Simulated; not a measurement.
# How the atoms sit in Ca₂Sb

Ca₂Sb (space group I4/mmm, No. 139), a = 4.765 Å and c = 16.695 Å. This is the relaxed structure, by r²SCAN.

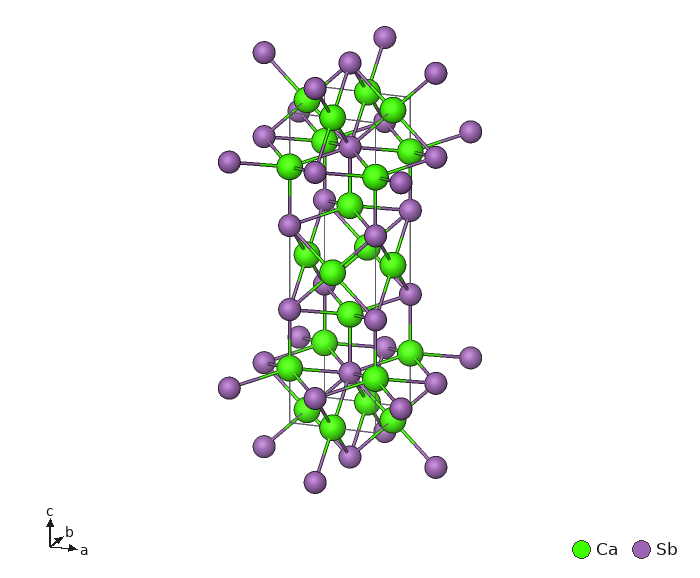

Atoms beyond the cell are drawn where they complete the neighbours of those inside.

Of the 8 Ca atoms in the cell, 4 have five Sb neighbours, one at 3.16 Å and four at 3.43 Å, at the corners of a distorted square pyramid. The other 4 have four Sb neighbours, 3.29 Å away, in a flat square. Each Sb is bound to nine Ca. The bonds link all atoms into one three-dimensional net.

With 4 formula units in a cell of 379.1 Å³ the density is 3.54 g/cm³. The structure is taken as given: this run doesn't tell whether it is the form that the compound takes at room conditions.

The run (cell relaxation, r2SCAN, Ca2Sb, 6 atoms, k-mesh 11×11×11, cutoff 500 eV) took 6.5 min on 1 thread of Arm Neoverse V1, shared host.
